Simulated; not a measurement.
# Neighbours in Li₈SiO₆, shell by shell

Li₈SiO₆ in the hexagonal space group P6₃cm, with a = 5.394 Å and c = 10.602 Å. This is the relaxed structure, by PBEsol.

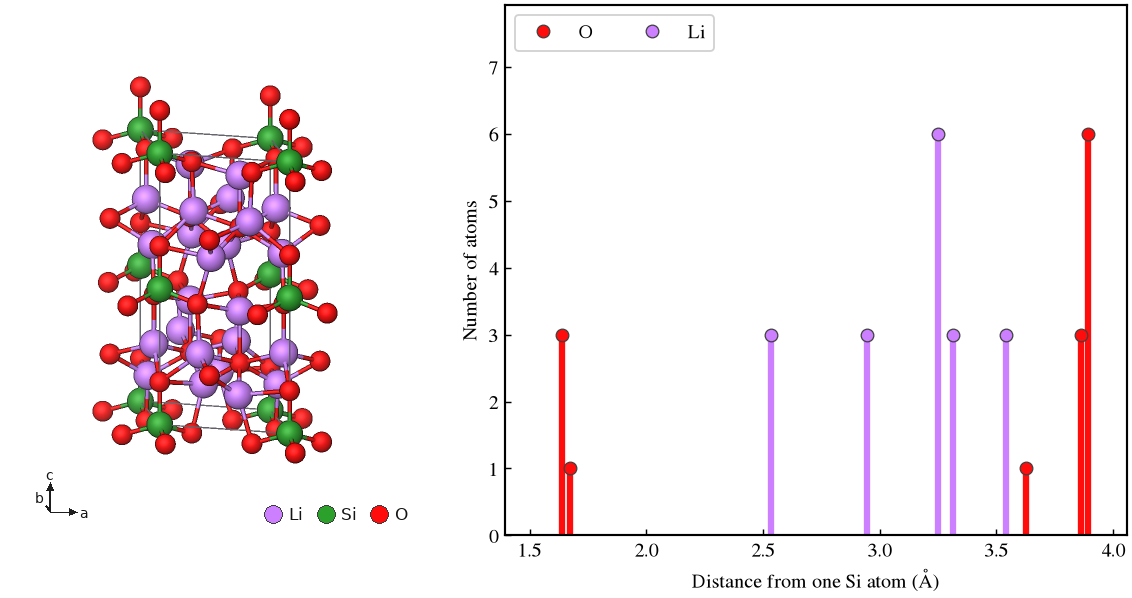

Counting outward from one Si, the atoms come in shells: 3 O at 1.64 Å, 1 O at 1.67 Å, 3 Li at 2.53 Å and 3 Li at 2.94 Å. A pair distribution function has its peaks at these distances, each broadened by the atoms' motion.

```
distance (Å)  element  atoms
       1.640        O      3
       1.674        O      1
       2.533       Li      3
       2.945       Li      3
       3.251       Li      6
       3.315       Li      3
       3.542       Li      3
       3.627        O      1
       3.862        O      3
       3.892        O      6
```

The structure is taken as given: this run doesn't tell whether it is the form that the compound takes at room conditions.

Cost of the run (cell relaxation, PBEsol, Li8SiO6, 30 atoms, k-mesh 6×6×3, cutoff 420 eV): 56 s of wall time on 1 thread of AMD EPYC 9R45 (Zen 5), shared host.
